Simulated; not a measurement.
In doubt: masses and optical values from hybrid runs of this build are listed as unsure (in some of the runs), which bears on the screening that GW takes from such a start; one-shot GW on d or f shells is unsure (in some of the runs), so the values of those runs are not to be relied on.

System: AgSbO3 (Fd-3m).

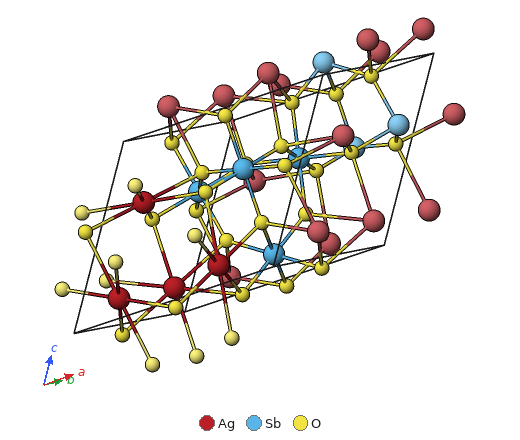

The structure (silver red, antimony blue, oxygen yellow). Some periodic images of atoms are drawn too.

```yaml
crystal:
  lattice:
    - [0.00000, 5.12212, 5.12212]
    - [5.12212, 0.00000, 5.12212]
    - [5.12212, 5.12212, 0.00000]
  atoms:
    - { symbol: Ag, position: [0.12500, 0.12500, 0.12500] }
    - { symbol: Ag, position: [0.62500, 0.12500, 0.12500] }
    - { symbol: Ag, position: [0.12500, 0.12500, 0.62500] }
    - { symbol: Ag, position: [0.12500, 0.62500, 0.12500] }
    - { symbol: Sb, position: [0.62500, 0.62500, 0.62500] }
    - { symbol: Sb, position: [0.12500, 0.62500, 0.62500] }
    - { symbol: Sb, position: [0.62500, 0.62500, 0.12500] }
    - { symbol: Sb, position: [0.62500, 0.12500, 0.62500] }
    - { symbol: O, position: [0.55101, 0.94899, 0.94899] }
    - { symbol: O, position: [0.69899, 0.30101, 0.69899] }
    - { symbol: O, position: [0.94899, 0.55101, 0.55101] }
    - { symbol: O, position: [0.30101, 0.69899, 0.30101] }
    - { symbol: O, position: [0.94899, 0.55101, 0.94899] }
    - { symbol: O, position: [0.69899, 0.69899, 0.30101] }
    - { symbol: O, position: [0.55101, 0.94899, 0.55101] }
    - { symbol: O, position: [0.30101, 0.30101, 0.69899] }
    - { symbol: O, position: [0.69899, 0.30101, 0.30101] }
    - { symbol: O, position: [0.94899, 0.94899, 0.55101] }
    - { symbol: O, position: [0.30101, 0.69899, 0.69899] }
    - { symbol: O, position: [0.55101, 0.55101, 0.94899] }
```

The cell and positions come from the Crystallography Open Database and are kept as given unless a step says otherwise. Spin-orbit coupling is left out unless a run names it. PAW set soft_2, made with PBE.

Gaps computed with an electronic-structure code without a self-energy: HSE06 2.21 eV and PBE0 2.93 eV.

Q: What gap should G0W0 on HSE06 give (2×2×2 mesh, 420 empty bands, screening to 78 eV, default PAW files)?

About 2.77 eV: on its mesh the run moves the gap from 2.22 eV by +0.55 eV. Among the scalar-relativistic levels given, PBE0 is nearest (+0.16 eV). Bands and cutoff are finite, so the gap is not at the basis limit. The miss can reach some tenths of an eV and take either sign; the mesh is an error of its own. The 2×2×2 mesh is coarse for this cell (its supercell is 14 Å along the shortest edge). The RPA ε∞ on it, from the HSE06 start, is 3.57; such meshes misread the long-range screening, most where the gap is narrow. A d shell, filled or nearly so, lies near the gap. One-shot GW converges very slowly in bands there, not always from below, and on a semilocal start the gap tends to come out low; starts rich in exact exchange can overshoot instead. The many-body steps are scalar-relativistic: spin-orbit coupling is not in them.

What the underlying runs cost (AgSbO3, 20 atoms, cutoff 420 eV), all on 1 × NVIDIA GB200 (shared by up to 2 runs) with 24 threads of Arm Neoverse V2, shared host:

| run | level | k-mesh | empty bands | screening cutoff | frequencies | wall time |
| --- | --- | --- | --- | --- | --- | --- |
| SCF and bands | HSE06 | 4×4×4 | – | – | – | 22 s |
| G0W0 | HSE06 | 2×2×2 | 420 | 78 eV | contour deformation | 15 s |
| SCF and bands | PBE0 | 4×4×4 | – | – | – | 22 s |

[Paths, hosts, dates, memory and timing lines, banners, echoed tables and standing remarks are left out of the program output.]

[Logs are printed without paths, hosts, clocks, repeated set-up lines and the standing remarks that a program may print on its own settings, such as how far it seeks lower states.]

[Runs of the session that timed out or met a known fault of the program may be left out.]

[Cells called generated may have been cut or substituted from an entry of the Crystallography Open Database or the Materials Project.]

[Hosts, paths, dates, database ids (printed as entryN), source tags and the programs' standing remarks are cut or masked in the printed files.]
